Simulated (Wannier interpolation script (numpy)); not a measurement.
# Spin Hall conductivity of W by two programs

Tungsten (W) in the cubic space group Pm3̄n, with a = 5.083 Å. The same cell went through two programs with PBE and spin–orbit coupling: the unnamed code with norm-conserving potentials and a cutoff of 700 eV, Quantum ESPRESSO with norm-conserving potentials and 762 eV. Both sets of Wannier functions (3 × 3 × 3 k-points) were summed by one script, so the plot compares the states and their Wannier functions, not the sum. Here σ^z_xy means spin along z carried along x by a field along y, in units of (ħ/e) S/cm; papers that use ħ/2e print twice the number.

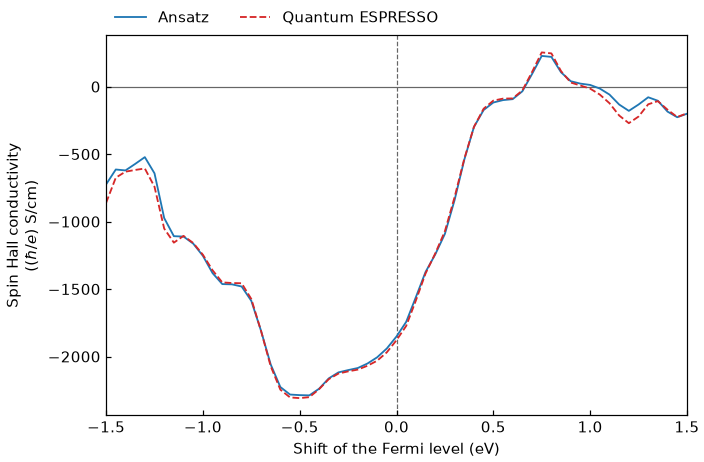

At the Fermi level the spin Hall conductivity σ^z_xy is −1850 with the unnamed code and −1880 (ħ/e) S/cm with Quantum ESPRESSO. Over the range shown the curves lie at most 137 (ħ/e) S/cm apart, at −1.50 eV, or 6 % of the largest value. This is the intrinsic part alone; skew scattering and side jump are left out. W normally takes another structure (Im3̄m).

The underlying crystal structure is not the ambient form of W, or its cell was measured under non-ambient conditions.

Values given without a source come from calculations.

Wall times in the study that this comes from, which may hold more runs than are used here (PBE, spin-orbit, W, 8 atoms), on shared hosts:

| program | run | k-mesh | cutoff | hardware | wall time |
| --- | --- | --- | --- | --- | --- |
| Wannier interpolation script | sums over meshes up to 48×48×48 | 3×3×3 | 700 eV | 8 threads of Arm Neoverse V1 | 7.7 min |
| Quantum ESPRESSO's pw.x | SCF | 4×4×4 | 761.9 eV | 8 MPI ranks of Arm Neoverse V1 | 3.1 min |
| Quantum ESPRESSO's pw.x | states at fixed density | 3×3×3 | 761.9 eV | 8 MPI ranks of Arm Neoverse V1 | 18 min |
| Wannier interpolation script | sums over meshes up to 48×48×48 | 3×3×3 | 761.9 eV | 8 threads of Arm Neoverse V1 | 2.6 min |

Each time is that of one step. Some steps read the files of earlier runs, which need not all be listed here.
